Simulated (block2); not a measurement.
# GeH2 (SMILES [H][Ge][H]) at DMRG/STO-6G

What is the vertical electron affinity of GeH2 at DMRG/STO-6G? The job is set up through a Python script.

The calculation is run with block2 0.5.4.

4 further runs of the same task are left out: 1 that didn't finish, 3 set aside as unsound or not needed.

**1. The structure to begin with**

GeH2 has 3 atoms, charge 0, and is taken as a singlet. SMILES: `[H][Ge][H]`. Geometry: a GFN2-xTB relaxation, a rough one for these elements and not checked as a minimum.

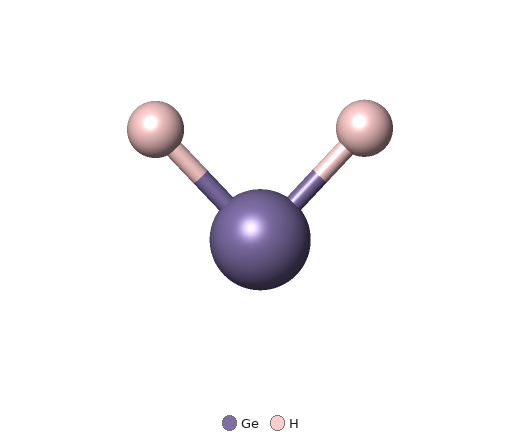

Viewed from a chosen angle; germanium purple, hydrogen pink.

**2. The energy at DMRG/STO-6G**

block2_dmrg.py reads:

```python
import numpy as np
from pyscf import cc, dft, gto, mcscf, mp, scf
from pyblock2._pyscf.ao2mo import integrals as itg
from pyblock2.driver.core import DMRGDriver, SymmetryTypes

mol = gto.M(atom="""
Ge     0.004590    -0.009050    -0.781020
H      1.098840    -0.017820     0.398440
H     -1.103430     0.026870     0.382580
""", basis="sto-6g", charge=0, verbose=4)
print("nao = %d" % (mol.nao))
mf = scf.RHF(mol)
mf.conv_tol = 1e-10
mf.max_cycle = 200
mf.kernel()
if not mf.converged:
    mf = mf.newton().run(mf.mo_coeff, mf.mo_occ)
print("E(HF) = %.10f" % (mf.e_tot))
# single-reference ladder for comparison
ref = mf
pt = mp.MP2(ref, frozen=9).run()
mycc = cc.CCSD(ref, frozen=9)
mycc.max_cycle = 150
mycc.kernel()
print(f"MP2 total energy = {pt.e_tot:.10f}")
if mycc.converged:
    print(f"CCSD total energy = {mycc.e_tot:.10f}")
    print("CCSD(T) total energy = %.10f" % (mycc.e_tot + mycc.ccsd_t()))
    print(f"T1 = {mycc.get_t1_diagnostic():.4f}")
# a few density functionals on the same geometry and basis
ks = dft.RKS(mol, xc="r2scan").set(conv_tol=1e-9, verbose=3).run()
if ks.converged:
    print("E(r2SCAN) = %.8f" % (ks.e_tot))
ks = dft.RKS(mol, xc="m06l").set(conv_tol=1e-9, verbose=3).run()
if ks.converged:
    print("E(M06-L) = %.8f" % (ks.e_tot))
ks = dft.RKS(mol, xc="camb3lyp").set(conv_tol=1e-9, verbose=3).run()
if ks.converged:
    print(f"E(CAM-B3LYP) = {ks.e_tot:.8f}")
# natural orbitals of MP2 give a compact matrix product state
occ_no, mo = mcscf.addons.make_natural_orbitals(mp.MP2(mf, frozen=9).run())
mf.mo_coeff = mo
ncas, n_elec, spin, ecore, h1e, g2e, orb_sym = itg.get_rhf_integrals(mf, ncore=9, ncas=11, pg_symm=False, g2e_symm=1)
dmrg = DMRGDriver(scratch="./tmp", symm_type=SymmetryTypes.SU2, stack_mem=1500 << 20, n_threads=1)
# orbital ordering
idx = dmrg.orbital_reordering(h1e, g2e, method="fiedler")
print("orbital order:", idx.tolist())
h1e = h1e[np.ix_(idx, idx)]
g2e = g2e[np.ix_(idx, idx, idx, idx)]
orb_sym = np.array(orb_sym)[idx]
dmrg.initialize_system(n_sites=ncas, n_elec=n_elec, spin=spin, orb_sym=orb_sym)
mpo = dmrg.get_qc_mpo(h1e=h1e, g2e=g2e, ecore=ecore, iprint=1)
occs = np.array([1.8] * 8 + [0.2] * 3)[idx]
psi = dmrg.get_random_mps(tag="GS", bond_dim=12, nroots=1, occs=occs)
bond_dims = [12] * 4 + [25] * 3 + [50] * 3 + [100] * 4
noises = [0.001] * 4 + [0.0001] * 3 + [0.0001] * 3 + [1e-05] * 4 + [0]
thrds = [1e-08] * 14
e = dmrg.dmrg(mpo, psi, n_sweeps=20, tol=1e-06, bond_dims=bond_dims, noises=noises, thrds=thrds, iprint=1)
ms, dws, es = dmrg.get_dmrg_results()
print("DW = %.3e" % (dws[-1]))
print("total energy = %.10f" % (e))
dm1 = dmrg.get_1pdm(psi)
print("occupation numbers =", np.round(np.linalg.eigvalsh(dm1)[::-1], 5).tolist())
c_act = mf.mo_coeff[:, 9:20][:, idx]
dm_ao = c_act @ dm1 @ c_act.T + 2 * mf.mo_coeff[:, :9] @ mf.mo_coeff[:, :9].T
print("dipole / D =", np.round(scf.hf.dip_moment(mol, dm_ao, verbose=0), 4).tolist())
print("max block entropy = %.4f" % (max(dmrg.get_bipartite_entanglement(psi))))
csf, coef = dmrg.get_csf_coefficients(psi, cutoff=0.08, iprint=1)
print(f"c0^2 = {np.max(np.abs(coef)) ** 2:.4f}")
# exact diagonalisation in the same space
ci = mcscf.CASCI(mf, 11, (8, 8))
ci.fix_spin_(ss=0)
ci.fcisolver.conv_tol = 1e-10
ci.fcisolver.max_cycle = 200
ci.kernel()
print(f"E(FCI) = {ci.e_tot:.10f}")
```

Run with:

```sh
$ python block2_dmrg.py
```

Output:

```text
[INPUT] verbose = 4
[INPUT] num. atoms = 3
[INPUT] num. electrons = 34
[INPUT] charge = 0
[INPUT] spin (= nelec alpha-beta = 2S) = 0
[INPUT] symmetry False subgroup None
[INPUT] Mole.unit = angstrom
[INPUT] Symbol           X                Y                Z      unit          X                Y                Z       unit  Magmom
[INPUT]  1 Ge     0.004590000000  -0.009050000000  -0.781020000000 AA    0.008673842912  -0.017102021427  -1.475913897808 Bohr   0.0
[INPUT]  2 H      1.098840000000  -0.017820000000   0.398440000000 AA    2.076506654717  -0.033674919540   0.752942477072 Bohr   0.0
[INPUT]  3 H     -1.103430000000   0.026870000000   0.382580000000 AA   -2.085180497629   0.050776940967   0.722971420736 Bohr   0.0

nuclear repulsion = 21.3015695193692
number of shells = 10
number of NR pGTOs = 120
number of NR cGTOs = 20
basis = sto-6g
ecp = {}
CPU time:         0.52
nao = 20

******** <class 'pyscf.scf.hf.RHF'> ********
method = RHF
initial guess = minao
damping factor = 0
level_shift factor = 0
DIIS = <class 'pyscf.scf.diis.CDIIS'>
diis_start_cycle = 1
diis_space = 8
diis_damp = 0
SCF conv_tol = 1e-10
SCF conv_tol_grad = None
SCF max_cycles = 200
direct_scf = True
direct_scf_tol = 1e-13
chkfile to save SCF result = tmpx7zxopzw
max_memory 1800 MB (current use 107 MB)
Set gradient conv threshold to 1e-05
Initial guess from minao.
init E= -2062.8009119142
  HOMO = -0.416580767335309  LUMO = -0.245041483598584  gap/eV = 4.66782
cycle= 1 E= -2065.31789290875  delta_E= -2.52  |g|= 0.29  |ddm|= 1.82
  HOMO = -0.209940670577127  LUMO = 0.198742033115157  gap/eV = 11.12082
cycle= 2 E= -2065.34313979129  delta_E= -0.0252  |g|= 0.0281  |ddm|=  0.4
  HOMO = -0.236240672246545  LUMO = 0.17057941177899  gap/eV = 11.07014
cycle= 3 E= -2065.34367674205  delta_E= -0.000537  |g|= 0.00894  |ddm|= 0.0725
  HOMO = -0.236089924247917  LUMO = 0.170967907242063  gap/eV = 11.07661
cycle= 4 E= -2065.3437404355  delta_E= -6.37e-05  |g|= 0.00135  |ddm|= 0.0305
  HOMO = -0.236338352079015  LUMO = 0.17071340675571  gap/eV = 11.07644
cycle= 5 E= -2065.34374201587  delta_E= -1.58e-06  |g|= 0.000364  |ddm|= 0.00373
  HOMO = -0.236313385714786  LUMO = 0.170746461320079  gap/eV = 11.07666
cycle= 6 E= -2065.34374219374  delta_E= -1.78e-07  |g|= 0.000146  |ddm|= 0.00119
  HOMO = -0.236314118486976  LUMO = 0.170741577340052  gap/eV = 11.07655
cycle= 7 E= -2065.34374223046  delta_E= -3.67e-08  |g|= 2.96e-05  |ddm|= 0.000674
  HOMO = -0.236315740185974  LUMO = 0.170741627051166  gap/eV = 11.07660
cycle= 8 E= -2065.34374223169  delta_E= -1.23e-09  |g|= 2.7e-06  |ddm|= 0.000134
  HOMO = -0.236315407814132  LUMO = 0.170742039445778  gap/eV = 11.07660
cycle= 9 E= -2065.34374223169  delta_E= -5.91e-12  |g|= 2.74e-07  |ddm|= 9.68e-06
  HOMO = -0.236315410202471  LUMO = 0.170742041075669  gap/eV = 11.07660
Extra cycle  E= -2065.34374223169  delta_E= 1.36e-12  |g|= 9.43e-08  |ddm|= 6.14e-07
converged SCF energy = -2065.34374223169
E(HF) = -2065.3437422317

******** <class 'pyscf.mp.mp2.RMP2'> ********
nocc = 8, nmo = 11
frozen orbitals 9
max_memory 1800 MB (current use 122 MB)
E(RMP2) = -2065.37789097601  E_corr = -0.034148744315995
E(SCS-RMP2) = -2065.3845231237  E_corr = -0.0407808920080583
E_corr(same-spin) = -0.000228001351310464
E_corr(oppo-spin) = -0.0339207429646846

******** <class 'pyscf.cc.ccsd.CCSD'> ********
CC2 = 0
CCSD nocc = 8, nmo = 11
frozen orbitals 9
max_cycle = 150
direct = 0
conv_tol = 1e-07
conv_tol_normt = 1e-05
diis_space = 6
diis_start_cycle = 0
diis_start_energy_diff = 1e+09
max_memory 1800 MB (current use 122 MB)
Init t2, MP2 energy = -2065.37789097587  E_corr(MP2) -0.0341487441777469
Init E_corr(CCSD) = -0.034148744177751
cycle = 1  E_corr(CCSD) = -0.0458923693732927  dE = -0.0117436252  norm(t1,t2) = 0.0508117
cycle = 2  E_corr(CCSD) = -0.0505577846658255  dE = -0.00466541529  norm(t1,t2) = 0.023748
cycle = 3  E_corr(CCSD) = -0.0543364952992105  dE = -0.00377871063  norm(t1,t2) = 0.0121603
cycle = 4  E_corr(CCSD) = -0.0542226406458157  dE = 0.000113854653  norm(t1,t2) = 0.00227074
cycle = 5  E_corr(CCSD) = -0.0541865347263542  dE = 3.61059195e-05  norm(t1,t2) = 0.00056323
cycle = 6  E_corr(CCSD) = -0.0541823563639627  dE = 4.17836239e-06  norm(t1,t2) = 0.000217385
cycle = 7  E_corr(CCSD) = -0.054178453433511  dE = 3.90293045e-06  norm(t1,t2) = 5.0181e-05
cycle = 8  E_corr(CCSD) = -0.0541791188995645  dE = -6.65466054e-07  norm(t1,t2) = 1.2333e-05
cycle = 9  E_corr(CCSD) = -0.0541792352943682  dE = -1.16394804e-07  norm(t1,t2) = 4.54501e-06
cycle = 10  E_corr(CCSD) = -0.0541790968534871  dE = 1.38440881e-07  norm(t1,t2) = 2.2107e-06
cycle = 11  E_corr(CCSD) = -0.0541790050002381  dE = 9.1853249e-08  norm(t1,t2) = 7.40887e-07
CCSD converged
E(CCSD) = -2065.397921236691  E_corr = -0.0541790050002381
MP2 total energy = -2065.3778909760
CCSD total energy = -2065.3979212367
CCSD(T) correction = -0.000157486733406236
CCSD(T) total energy = -2065.3980787234
T1 = 0.0059
radial grids:
    Treutler-Ahlrichs [JCP 102, 346 (1995); DOI:10.1063/1.469408] (M4) radial grids

becke partition: Becke, JCP 88, 2547 (1988); DOI:10.1063/1.454033
pruning grids: <function nwchem_prune at 0xe5f2923f4180>
grids dens level: 3
symmetrized grids: False
atomic radii adjust function: <function treutler_atomic_radii_adjust at 0xe5f2923f4680>
tot grids = 40256
converged SCF energy = -2066.78828464485
E(r2SCAN) = -2066.78828464
radial grids:
    Treutler-Ahlrichs [JCP 102, 346 (1995); DOI:10.1063/1.469408] (M4) radial grids

becke partition: Becke, JCP 88, 2547 (1988); DOI:10.1063/1.454033
pruning grids: <function nwchem_prune at 0xe5f2923f4180>
grids dens level: 3
symmetrized grids: False
atomic radii adjust function: <function treutler_atomic_radii_adjust at 0xe5f2923f4680>
tot grids = 40256
converged SCF energy = -2066.86703719494
E(M06-L) = -2066.86703719
radial grids:
    Treutler-Ahlrichs [JCP 102, 346 (1995); DOI:10.1063/1.469408] (M4) radial grids

becke partition: Becke, JCP 88, 2547 (1988); DOI:10.1063/1.454033
pruning grids: <function nwchem_prune at 0xe5f2923f4180>
grids dens level: 3
symmetrized grids: False
atomic radii adjust function: <function treutler_atomic_radii_adjust at 0xe5f2923f4680>
tot grids = 40256
converged SCF energy = -2066.75990751697
E(CAM-B3LYP) = -2066.75990752

******** <class 'pyscf.mp.mp2.RMP2'> ********
nocc = 8, nmo = 11
frozen orbitals 9
max_memory 1800 MB (current use 180 MB)
E(RMP2) = -2065.37789097601  E_corr = -0.034148744315995
E(SCS-RMP2) = -2065.3845231237  E_corr = -0.0407808920080583
E_corr(same-spin) = -0.000228001351310464
E_corr(oppo-spin) = -0.0339207429646846
orbital order: [5, 6, 10, 7, 9, 8, 4, 3, 2, 1, 0]
integral symmetrize error =  0.0
integral cutoff error =  0.0
mpo terms =       8792

Build MPO | Nsites =    11 | Nterms =       8792 | Algorithm = FastBIP | Cutoff = 1.00e-20
 Site =     0 /    11 .. Mmpo =    14 DW = 0.00e+00 NNZ =       14 SPT = 0.0000 Tmvc = 0.001 T = 0.002
 Site =     1 /    11 .. Mmpo =    44 DW = 0.00e+00 NNZ =      190 SPT = 0.6916 Tmvc = 0.001 T = 0.003
 Site =     2 /    11 .. Mmpo =    66 DW = 0.00e+00 NNZ =      389 SPT = 0.8660 Tmvc = 0.001 T = 0.003
 Site =     3 /    11 .. Mmpo =    96 DW = 0.00e+00 NNZ =      649 SPT = 0.8976 Tmvc = 0.001 T = 0.003
 Site =     4 /    11 .. Mmpo =   134 DW = 0.00e+00 NNZ =      918 SPT = 0.9286 Tmvc = 0.001 T = 0.004
 Site =     5 /    11 .. Mmpo =   134 DW = 0.00e+00 NNZ =     3999 SPT = 0.7773 Tmvc = 0.001 T = 0.006
 Site =     6 /    11 .. Mmpo =    96 DW = 0.00e+00 NNZ =      916 SPT = 0.9288 Tmvc = 0.000 T = 0.002
 Site =     7 /    11 .. Mmpo =    66 DW = 0.00e+00 NNZ =      646 SPT = 0.8980 Tmvc = 0.000 T = 0.001
 Site =     8 /    11 .. Mmpo =    44 DW = 0.00e+00 NNZ =      383 SPT = 0.8681 Tmvc = 0.000 T = 0.001
 Site =     9 /    11 .. Mmpo =    14 DW = 0.00e+00 NNZ =      196 SPT = 0.6818 Tmvc = 0.000 T = 0.001
 Site =    10 /    11 .. Mmpo =     1 DW = 0.00e+00 NNZ =       14 SPT = 0.0000 Tmvc = 0.000 T = 0.000
Ttotal =      0.026 Tmvc-total = 0.005 MPO bond dimension =   134 MaxDW = 0.00e+00
NNZ =         8314 SIZE =        63424 SPT = 0.8689

Rank =     0 Ttotal =      0.027 MPO method = FastBipartite bond dimension =     134 NNZ =         8314 SIZE =        63424 SPT = 0.8689

Sweep =    0 | Direction =  forward | Bond dimension =   12 | Noise =  1.00e-03 | Dav threshold =  1.00e-08
Time elapsed =      0.080 | E =   -2065.3801076786 | DW = 4.29328e-05

Sweep =    1 | Direction = backward | Bond dimension =   12 | Noise =  1.00e-03 | Dav threshold =  1.00e-08
Time elapsed =      0.178 | E =   -2065.3958181337 | DE = -1.57e-02 | DW = 1.83785e-04

Sweep =    2 | Direction =  forward | Bond dimension =   12 | Noise =  1.00e-03 | Dav threshold =  1.00e-08
Time elapsed =      0.290 | E =   -2065.3975343991 | DE = -1.72e-03 | DW = 3.47248e-04

Sweep =    3 | Direction = backward | Bond dimension =   12 | Noise =  1.00e-03 | Dav threshold =  1.00e-08
Time elapsed =      0.393 | E =   -2065.3978923059 | DE = -3.58e-04 | DW = 2.85330e-04

Sweep =    4 | Direction =  forward | Bond dimension =   25 | Noise =  1.00e-04 | Dav threshold =  1.00e-08
Time elapsed =      0.542 | E =   -2065.3981469568 | DE = -2.55e-04 | DW = 4.06078e-06

Sweep =    5 | Direction = backward | Bond dimension =   25 | Noise =  1.00e-04 | Dav threshold =  1.00e-08
Time elapsed =      0.718 | E =   -2065.3981830769 | DE = -3.61e-05 | DW = 8.07729e-06

Sweep =    6 | Direction =  forward | Bond dimension =   25 | Noise =  1.00e-04 | Dav threshold =  1.00e-08
Time elapsed =      0.901 | E =   -2065.3981962416 | DE = -1.32e-05 | DW = 5.97212e-06

Sweep =    7 | Direction = backward | Bond dimension =   50 | Noise =  1.00e-04 | Dav threshold =  1.00e-08
Time elapsed =      1.164 | E =   -2065.3982115062 | DE = -1.53e-05 | DW = 2.97017e-07

Sweep =    8 | Direction =  forward | Bond dimension =   50 | Noise =  1.00e-04 | Dav threshold =  1.00e-08
Time elapsed =      1.518 | E =   -2065.3982137491 | DE = -2.24e-06 | DW = 4.79820e-07

Sweep =    9 | Direction = backward | Bond dimension =   50 | Noise =  1.00e-04 | Dav threshold =  1.00e-08
Time elapsed =      1.861 | E =   -2065.3982140091 | DE = -2.60e-07 | DW = 5.13367e-07

Sweep =   10 | Direction =  forward | Bond dimension =  100 | Noise =  1.00e-05 | Dav threshold =  1.00e-08
Time elapsed =      2.445 | E =   -2065.3982143674 | DE = -3.58e-07 | DW = 1.17527e-09

Sweep =   11 | Direction = backward | Bond dimension =  100 | Noise =  1.00e-05 | Dav threshold =  1.00e-08
Time elapsed =      3.151 | E =   -2065.3982143713 | DE = -3.96e-09 | DW = 6.68524e-10

Sweep =   12 | Direction =  forward | Bond dimension =  100 | Noise =  1.00e-05 | Dav threshold =  1.00e-08
Time elapsed =      3.838 | E =   -2065.3982143702 | DE = 1.19e-09 | DW = 1.03874e-09

Sweep =   13 | Direction = backward | Bond dimension =  100 | Noise =  1.00e-05 | Dav threshold =  1.00e-08
Time elapsed =      4.536 | E =   -2065.3982143714 | DE = -1.22e-09 | DW = 6.66275e-10

Sweep =   14 | Direction =  forward | Bond dimension =  100 | Noise =  0.00e+00 | Dav threshold =  1.00e-07
Time elapsed =      5.171 | E =   -2065.3982143702 | DE = 1.19e-09 | DW = 6.59785e-17

DW = 6.598e-17
total energy = -2065.3982143702
occupation numbers = [1.99994, 1.9999, 1.99989, 1.99978, 1.99972, 1.97703, 1.96193, 1.93595, 0.05177, 0.04315, 0.03093]
dipole / D = [-0.0024, 0.0009, 0.0778]
max block entropy = 0.2699
mps center changed (temporarily)
DTRIE T =      0.001
Number of CSF =          4 (cutoff =      0.08)
Sum of weights of included CSF =    0.972814822450457

CSF          0 22020022222  =    0.968118267654018
CSF          1 22002022222  =   -0.141047963021527
CSF          2 +-+20-22222  =   -0.090857561175044
CSF          3 20020222222  =   -0.086094239004946
c0^2 = 0.9373

******** <class 'pyscf.mcscf.casci.CASCI'> ********
CAS (8e+8e, 11o), ncore = 9, nvir = 0
natorb = False
canonicalization = True
sorting_mo_energy = False
max_memory 1800 MB (current use 302 MB)
******** <class 'pyscf.fci.addons.SpinPenaltyFCISolver'> ********
max. cycles = 200
conv_tol = 1e-10
davidson only = True
linear dependence = 1e-12
level shift = 0.001
max iter space = 12
max_memory 1800 MB
nroots = 1
pspace_size = 400
spin = None
Density matrix diagonal elements [1.99993837 1.99990387 1.99988871 1.99977565 1.999685   1.97682808
 1.96164196 1.93535157 0.04347257 0.0517729  0.03174134]
CASCI converged
CASCI E = -2065.39821437171  E(CI) = -101.696833825438  S^2 = 0.0000000
E(FCI) = -2065.3982143717
```

It took 14 s on 1 thread of Arm Neoverse V1, shared host; peak memory 0.29 GiB.

(Part 1 of 2 ends here.)
